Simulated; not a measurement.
## Run report: Co₃O₄, single-point calculation (part 1 of 2)

System: Co₃O₄ (14 atoms in the cell).
Method: DFT, PBE, PAW, plane waves, scalar-relativistic, no spin polarisation.

The structure derives from an entry of the Crystallography Open Database. It belongs to a series of runs on one base structure; here: iteration limit raised to 200. Figures and captions count atoms from 1; the log counts them from 0 in places.

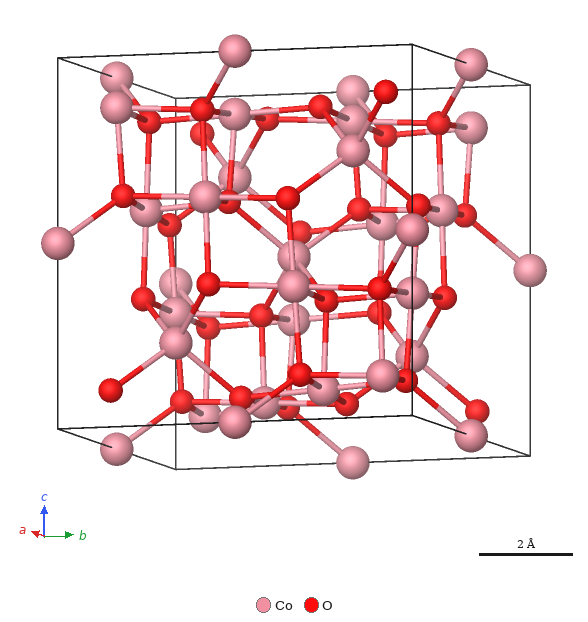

Fig. 1: The structure (ball-and-stick view of the cell 4 times as large as that of the calculation, set on its symmetry axes, seen at an oblique angle).

## Input
```yaml
crystal:
  lattice:
    - [0.0, 4.04185, 4.04185]
    - [4.04185, 0.0, 4.04185]
    - [4.04185, 4.04185, 0.0]
  atoms:
    - { symbol: Co, position: [0.75, 0.75, 0.75] }
    - { symbol: Co, position: [0.5, 0.5, 0.5] }
    - { symbol: Co, position: [0.125, 0.125, 0.125] }
    - { symbol: Co, position: [0.625, 0.125, 0.125] }
    - { symbol: Co, position: [0.125, 0.125, 0.625] }
    - { symbol: Co, position: [0.125, 0.625, 0.125] }
    - { symbol: O, position: [0.8882, 0.8882, 0.8882] }
    - { symbol: O, position: [0.9146, 0.3618, 0.3618] }
    - { symbol: O, position: [0.8882, 0.8882, 0.3354] }
    - { symbol: O, position: [0.3618, 0.9146, 0.3618] }
    - { symbol: O, position: [0.3354, 0.8882, 0.8882] }
    - { symbol: O, position: [0.3618, 0.3618, 0.3618] }
    - { symbol: O, position: [0.8882, 0.3354, 0.8882] }
    - { symbol: O, position: [0.3618, 0.3618, 0.9146] }
hamiltonian:
  xc: pbe
  pseudopotentials: { kind: paw }
basis:
  ecutwfc: 420
kpoints:
  mp_grid: { grid: [3, 3, 3] }
scf:
  occupations: { method: fermi_dirac, width: 0.1 }
  lower_state_search: "off"
  algorithm: density_mixing
  max_iter: 200
  mixing: { algorithm: anderson, ndim: 1, beta: 0.05, preconditioner: none }
output:
  forces: true
  stress: true
```

Launched with:
```bash
dft run input.yaml --threads 2 --pin off --max-ram 5120MiB --backend cpu --events-out ev --progress --plain --runs-dir out
```

## The program's output
```
Engine: dft, aarch64-unknown-linux-gnu
Pseudopotentials: kind: paw
Pseudopotential: Co, paw, valence charge 17, recommended cutoff 420 eV (normal), Co.paw
Pseudopotential: O, paw, valence charge 6, recommended cutoff 420 eV (normal), O.paw
Functional definition: PBE
  parameter kappa = 0.804
  parameter beta = 0.06672455060314922
  exchange = pbe_x(kappa = kappa, mu = beta*pi^2/3)
  correlation = pbe_c(beta = beta)
Crystal: 14 atoms, lattice volume = 132.060 Å³
Basis set: ecut = 420 eV, 2637 PW (Γ), exchange–correlation on 80×80×80 points (8 copies of the dense FFT grid, shifted against one another)
Bands: 89, of which v1, the nominal top of the filled ones, is band 75 counted from 1 (74 counted from 0)
Symmetry: 48 space group operations
Space group: Fd-3m (ITA 227), of the structure as read, at distance tolerance 5.1e-5 Å
k-points: 4 of 27
Non-local potential: Co, projectors of the file, l = 0: 3, l = 1: 2, l = 2: 3, l = 3: 1
Non-local potential: O, projectors of the file, l = 0: 2, l = 1: 2, l = 2: 1
PAW form: soft (Blöchl's): semilocal exchange-correlation on the pseudo side does not see the compensation charge
PAW one-centre angular grid: Co, 590 points (default); XC on 64 Gauss nodes
PAW one-centre angular grid: O, 110 points (default); XC on 64 Gauss nodes
Initial density: superposition of atomic densities (neutral atoms: chi_scale 0, normalization atom), corrected by the library's trained network
Initial wavefunctions: pseudopotential atomic-orbital guess
Functional: x = pbe(κ = 0.804, μ = 0.2195149727645171), c = pbe(β = 0.06672455060314922)
SCF iter   1: F=—  HF=-35289.349225 eV  |F-HF|=—  |Δ(HF+E_count)|=         —  Δρ=5.53e-3  dr2=1.89e-2  ethr=1.77e-3  ⟨swp⟩=6.0  Hψ=1258  notcnv=0
SCF iter   2: F=—  HF=-35289.349157 eV  |F-HF|=—  |Δ(HF+E_count)|=   6.73e-5  Δρ=5.28e-3  dr2=1.18e-2  ethr=1.26e-5  ⟨swp⟩=2.0  Hψ=464  notcnv=0
SCF iter   3: F=—  HF=-35289.348678 eV  |F-HF|=—  |Δ(HF+E_count)|=   4.79e-4  Δρ=4.35e-3  dr2=8.55e-3  ethr=7.88e-6  ⟨swp⟩=1.0  Hψ=356  notcnv=0
SCF iter   4: F=—  HF=-35289.348329 eV  |F-HF|=—  |Δ(HF+E_count)|=   3.49e-4  Δρ=4.18e-3  dr2=6.33e-3  ethr=5.70e-6  ⟨swp⟩=1.0  Hψ=356  notcnv=0
SCF iter   5: F=—  HF=-35289.348063 eV  |F-HF|=—  |Δ(HF+E_count)|=   2.66e-4  Δρ=3.62e-3  dr2=4.97e-3  ethr=4.22e-6  ⟨swp⟩=1.0  Hψ=356  notcnv=0
SCF iter   6: F=—  HF=-35289.347892 eV  |F-HF|=—  |Δ(HF+E_count)|=   1.71e-4  Δρ=3.44e-3  dr2=3.96e-3  ethr=3.31e-6  ⟨swp⟩=1.0  Hψ=356  notcnv=0
SCF iter   7: F=—  HF=-35289.347738 eV  |F-HF|=—  |Δ(HF+E_count)|=   1.55e-4  Δρ=3.07e-3  dr2=3.24e-3  ethr=2.64e-6  ⟨swp⟩=1.0  Hψ=356  notcnv=0
SCF iter   8: F=—  HF=-35289.347642 eV  |F-HF|=—  |Δ(HF+E_count)|=   9.55e-5  Δρ=2.89e-3  dr2=2.68e-3  ethr=2.16e-6  ⟨swp⟩=1.0  Hψ=356  notcnv=0
SCF iter   9: F=—  HF=-35289.347558 eV  |F-HF|=—  |Δ(HF+E_count)|=   8.43e-5  Δρ=2.62e-3  dr2=2.24e-3  ethr=1.79e-6  ⟨swp⟩=1.0  Hψ=356  notcnv=0
SCF iter  10: F=—  HF=-35289.347509 eV  |F-HF|=—  |Δ(HF+E_count)|=   4.88e-5  Δρ=2.45e-3  dr2=1.89e-3  ethr=1.49e-6  ⟨swp⟩=1.0  Hψ=356  notcnv=0
SCF iter  11: F=—  HF=-35289.347462 eV  |F-HF|=—  |Δ(HF+E_count)|=   4.75e-5  Δρ=2.25e-3  dr2=1.60e-3  ethr=1.26e-6  ⟨swp⟩=1.0  Hψ=356  notcnv=0
SCF iter  12: F=—  HF=-35289.347414 eV  |F-HF|=—  |Δ(HF+E_count)|=   4.72e-5  Δρ=2.11e-3  dr2=1.36e-3  ethr=1.07e-6  ⟨swp⟩=1.0  Hψ=356  notcnv=0
SCF iter  13: F=—  HF=-35289.347399 eV  |F-HF|=—  |Δ(HF+E_count)|=   1.52e-5  Δρ=1.95e-3  dr2=1.16e-3  ethr=9.09e-7  ⟨swp⟩=1.0  Hψ=356  notcnv=0
SCF iter  14: F=—  HF=-35289.347395 eV  |F-HF|=—  |Δ(HF+E_count)|=   4.48e-6  Δρ=1.82e-3  dr2=9.99e-4  ethr=7.75e-7  ⟨swp⟩=1.0  Hψ=356  notcnv=0
SCF iter  15: F=—  HF=-35289.347415 eV  |F-HF|=—  |Δ(HF+E_count)|=   2.07e-5  Δρ=1.69e-3  dr2=8.58e-4  ethr=6.66e-7  ⟨swp⟩=1.0  Hψ=356  notcnv=0
SCF iter  16: F=—  HF=-35289.347424 eV  |F-HF|=—  |Δ(HF+E_count)|=   8.39e-6  Δρ=1.58e-3  dr2=7.42e-4  ethr=5.72e-7  ⟨swp⟩=1.0  Hψ=356  notcnv=0
SCF iter  17: F=—  HF=-35289.347442 eV  |F-HF|=—  |Δ(HF+E_count)|=   1.77e-5  Δρ=1.48e-3  dr2=6.41e-4  ethr=4.95e-7  ⟨swp⟩=1.0  Hψ=356  notcnv=0
SCF iter  18: F=—  HF=-35289.347448 eV  |F-HF|=—  |Δ(HF+E_count)|=   6.67e-6  Δρ=1.38e-3  dr2=5.57e-4  ethr=4.27e-7  ⟨swp⟩=1.0  Hψ=356  notcnv=0
SCF iter  19: F=—  HF=-35289.347465 eV  |F-HF|=—  |Δ(HF+E_count)|=   1.69e-5  Δρ=1.30e-3  dr2=4.84e-4  ethr=3.71e-7  ⟨swp⟩=1.0  Hψ=356  notcnv=0
SCF iter  20: F=—  HF=-35289.347489 eV  |F-HF|=—  |Δ(HF+E_count)|=   2.38e-5  Δρ=1.22e-3  dr2=4.22e-4  ethr=3.22e-7  ⟨swp⟩=1.0  Hψ=356  notcnv=0
SCF iter  21: F=—  HF=-35289.347373 eV  |F-HF|=—  |Δ(HF+E_count)|=   1.16e-4  Δρ=1.14e-3  dr2=3.68e-4  ethr=2.81e-7  ⟨swp⟩=1.0  Hψ=356  notcnv=0
SCF iter  22: F=—  HF=-35289.347388 eV  |F-HF|=—  |Δ(HF+E_count)|=   1.45e-5  Δρ=1.07e-3  dr2=3.23e-4  ethr=2.46e-7  ⟨swp⟩=1.0  Hψ=356  notcnv=0
SCF iter  23: F=—  HF=-35289.347393 eV  |F-HF|=—  |Δ(HF+E_count)|=   4.90e-6  Δρ=1.01e-3  dr2=2.83e-4  ethr=2.15e-7  ⟨swp⟩=1.0  Hψ=356  notcnv=0
SCF iter  24: F=—  HF=-35289.347421 eV  |F-HF|=—  |Δ(HF+E_count)|=   2.82e-5  Δρ=9.49e-4  dr2=2.49e-4  ethr=1.89e-7  ⟨swp⟩=1.0  Hψ=356  notcnv=0
SCF iter  25: F=—  HF=-35289.347419 eV  |F-HF|=—  |Δ(HF+E_count)|=   1.63e-6  Δρ=8.94e-4  dr2=2.19e-4  ethr=1.66e-7  ⟨swp⟩=1.0  Hψ=356  notcnv=0
SCF iter  26: F=—  HF=-35289.347410 eV  |F-HF|=—  |Δ(HF+E_count)|=   8.70e-6  Δρ=8.42e-4  dr2=1.93e-4  ethr=1.46e-7  ⟨swp⟩=1.0  Hψ=356  notcnv=0
SCF iter  27: F=—  HF=-35289.347429 eV  |F-HF|=—  |Δ(HF+E_count)|=   1.86e-5  Δρ=7.95e-4  dr2=1.71e-4  ethr=1.29e-7  ⟨swp⟩=1.0  Hψ=356  notcnv=0
SCF iter  28: F=—  HF=-35289.347434 eV  |F-HF|=—  |Δ(HF+E_count)|=   5.05e-6  Δρ=7.50e-4  dr2=1.51e-4  ethr=1.14e-7  ⟨swp⟩=1.0  Hψ=356  notcnv=0
SCF iter  29: F=—  HF=-35289.347446 eV  |F-HF|=—  |Δ(HF+E_count)|=   1.18e-5  Δρ=7.08e-4  dr2=1.34e-4  ethr=1.01e-7  ⟨swp⟩=1.0  Hψ=356  notcnv=0
SCF iter  30: F=—  HF=-35289.347457 eV  |F-HF|=—  |Δ(HF+E_count)|=   1.16e-5  Δρ=6.69e-4  dr2=1.19e-4  ethr=8.92e-8  ⟨swp⟩=1.0  Hψ=356  notcnv=0
SCF iter  31: F=—  HF=-35289.347486 eV  |F-HF|=—  |Δ(HF+E_count)|=   2.86e-5  Δρ=6.32e-4  dr2=1.06e-4  ethr=7.92e-8  ⟨swp⟩=1.0  Hψ=356  notcnv=0
SCF iter  32: F=—  HF=-35289.347481 eV  |F-HF|=—  |Δ(HF+E_count)|=   4.96e-6  Δρ=5.98e-4  dr2=9.39e-5  ethr=7.03e-8  ⟨swp⟩=1.0  Hψ=356  notcnv=0
SCF iter  33: F=—  HF=-35289.347352 eV  |F-HF|=—  |Δ(HF+E_count)|=   1.29e-4  Δρ=5.66e-4  dr2=8.35e-5  ethr=6.26e-8  ⟨swp⟩=1.0  Hψ=356  notcnv=0
SCF iter  34: F=—  HF=-35289.347358 eV  |F-HF|=—  |Δ(HF+E_count)|=   5.77e-6  Δρ=5.35e-4  dr2=7.43e-5  ethr=5.57e-8  ⟨swp⟩=1.0  Hψ=356  notcnv=0
SCF iter  35: F=—  HF=-35289.347363 eV  |F-HF|=—  |Δ(HF+E_count)|=   5.36e-6  Δρ=5.06e-4  dr2=6.63e-5  ethr=4.95e-8  ⟨swp⟩=1.0  Hψ=356  notcnv=0
SCF iter  36: F=—  HF=-35289.347368 eV  |F-HF|=—  |Δ(HF+E_count)|=   4.97e-6  Δρ=4.79e-4  dr2=5.91e-5  ethr=4.42e-8  ⟨swp⟩=1.0  Hψ=356  notcnv=0
SCF iter  37: F=—  HF=-35289.347373 eV  |F-HF|=—  |Δ(HF+E_count)|=   4.60e-6  Δρ=4.54e-4  dr2=5.29e-5  ethr=3.94e-8  ⟨swp⟩=1.0  Hψ=356  notcnv=0
SCF iter  38: F=—  HF=-35289.347377 eV  |F-HF|=—  |Δ(HF+E_count)|=   4.26e-6  Δρ=4.30e-4  dr2=4.73e-5  ethr=3.53e-8  ⟨swp⟩=1.0  Hψ=356  notcnv=0
SCF iter  39: F=—  HF=-35289.347381 eV  |F-HF|=—  |Δ(HF+E_count)|=   3.93e-6  Δρ=4.08e-4  dr2=4.23e-5  ethr=3.15e-8  ⟨swp⟩=1.0  Hψ=356  notcnv=0
SCF iter  40: F=—  HF=-35289.347385 eV  |F-HF|=—  |Δ(HF+E_count)|=   3.62e-6  Δρ=3.86e-4  dr2=3.79e-5  ethr=2.82e-8  ⟨swp⟩=1.0  Hψ=356  notcnv=0
SCF iter  41: F=—  HF=-35289.347388 eV  |F-HF|=—  |Δ(HF+E_count)|=   3.34e-6  Δρ=3.66e-4  dr2=3.39e-5  ethr=2.53e-8  ⟨swp⟩=1.0  Hψ=356  notcnv=0
SCF iter  42: F=—  HF=-35289.347391 eV  |F-HF|=—  |Δ(HF+E_count)|=   3.07e-6  Δρ=3.47e-4  dr2=3.04e-5  ethr=2.26e-8  ⟨swp⟩=1.0  Hψ=356  notcnv=0
SCF iter  43: F=—  HF=-35289.347394 eV  |F-HF|=—  |Δ(HF+E_count)|=   2.83e-6  Δρ=3.29e-4  dr2=2.73e-5  ethr=2.03e-8  ⟨swp⟩=1.0  Hψ=356  notcnv=0
SCF iter  44: F=—  HF=-35289.347397 eV  |F-HF|=—  |Δ(HF+E_count)|=   2.60e-6  Δρ=3.12e-4  dr2=2.45e-5  ethr=1.82e-8  ⟨swp⟩=1.0  Hψ=356  notcnv=0
SCF iter  45: F=—  HF=-35289.347399 eV  |F-HF|=—  |Δ(HF+E_count)|=   2.39e-6  Δρ=2.96e-4  dr2=2.20e-5  ethr=1.63e-8  ⟨swp⟩=1.0  Hψ=356  notcnv=0
SCF iter  46: F=—  HF=-35289.347401 eV  |F-HF|=—  |Δ(HF+E_count)|=   2.19e-6  Δρ=2.81e-4  dr2=1.98e-5  ethr=1.47e-8  ⟨swp⟩=1.0  Hψ=356  notcnv=0
SCF iter  47: F=—  HF=-35289.347403 eV  |F-HF|=—  |Δ(HF+E_count)|=   2.01e-6  Δρ=2.67e-4  dr2=1.78e-5  ethr=1.32e-8  ⟨swp⟩=1.0  Hψ=356  notcnv=0
SCF iter  48: F=—  HF=-35289.347405 eV  |F-HF|=—  |Δ(HF+E_count)|=   1.84e-6  Δρ=2.53e-4  dr2=1.60e-5  ethr=1.18e-8  ⟨swp⟩=1.0  Hψ=356  notcnv=0
SCF iter  49: F=—  HF=-35289.347407 eV  |F-HF|=—  |Δ(HF+E_count)|=   1.69e-6  Δρ=2.40e-4  dr2=1.43e-5  ethr=1.06e-8  ⟨swp⟩=1.0  Hψ=356  notcnv=0
SCF iter  50: F=—  HF=-35289.347408 eV  |F-HF|=—  |Δ(HF+E_count)|=   1.55e-6  Δρ=2.28e-4  dr2=1.29e-5  ethr=9.57e-9  ⟨swp⟩=1.0  Hψ=356  notcnv=0
SCF iter  51: F=—  HF=-35289.347410 eV  |F-HF|=—  |Δ(HF+E_count)|=   1.42e-6  Δρ=2.16e-4  dr2=1.16e-5  ethr=8.60e-9  ⟨swp⟩=1.0  Hψ=356  notcnv=0
SCF iter  52: F=—  HF=-35289.347411 eV  |F-HF|=—  |Δ(HF+E_count)|=   1.30e-6  Δρ=2.05e-4  dr2=1.05e-5  ethr=7.74e-9  ⟨swp⟩=1.0  Hψ=356  notcnv=0
SCF iter  53: F=—  HF=-35289.347412 eV  |F-HF|=—  |Δ(HF+E_count)|=   1.19e-6  Δρ=1.95e-4  dr2=9.41e-6  ethr=6.97e-9  ⟨swp⟩=1.0  Hψ=356  notcnv=0
SCF iter  54: F=—  HF=-35289.347413 eV  |F-HF|=—  |Δ(HF+E_count)|=   1.09e-6  Δρ=1.85e-4  dr2=8.48e-6  ethr=6.27e-9  ⟨swp⟩=1.0  Hψ=356  notcnv=0
SCF iter  55: F=—  HF=-35289.347414 eV  |F-HF|=—  |Δ(HF+E_count)|=   9.98e-7  Δρ=1.76e-4  dr2=7.64e-6  ethr=5.65e-9  ⟨swp⟩=1.0  Hψ=356  notcnv=0
SCF iter  56: F=—  HF=-35289.347415 eV  |F-HF|=—  |Δ(HF+E_count)|=   9.13e-7  Δρ=1.67e-4  dr2=6.88e-6  ethr=5.09e-9  ⟨swp⟩=1.0  Hψ=356  notcnv=0
SCF iter  57: F=—  HF=-35289.347416 eV  |F-HF|=—  |Δ(HF+E_count)|=   8.35e-7  Δρ=1.58e-4  dr2=6.20e-6  ethr=4.59e-9  ⟨swp⟩=1.0  Hψ=356  notcnv=0
SCF iter  58: F=—  HF=-35289.347417 eV  |F-HF|=—  |Δ(HF+E_count)|=   7.64e-7  Δρ=1.50e-4  dr2=5.59e-6  ethr=4.13e-9  ⟨swp⟩=1.0  Hψ=356  notcnv=0
SCF iter  59: F=—  HF=-35289.347417 eV  |F-HF|=—  |Δ(HF+E_count)|=   6.98e-7  Δρ=1.43e-4  dr2=5.04e-6  ethr=3.73e-9  ⟨swp⟩=1.0  Hψ=356  notcnv=0
SCF iter  60: F=—  HF=-35289.347418 eV  |F-HF|=—  |Δ(HF+E_count)|=   6.38e-7  Δρ=1.36e-4  dr2=4.54e-6  ethr=3.36e-9  ⟨swp⟩=1.0  Hψ=356  notcnv=0
SCF iter  61: F=—  HF=-35289.347419 eV  |F-HF|=—  |Δ(HF+E_count)|=   5.84e-7  Δρ=1.29e-4  dr2=4.10e-6  ethr=3.03e-9  ⟨swp⟩=1.0  Hψ=356  notcnv=0
```

Time and hardware: the run behind this (14 atoms in its input) needed 9.9 s of wall time on 2 threads of Arm Neoverse V2, with a peak memory of 0.44 GiB. The host was shared, so the time is rough. The program was a development build.
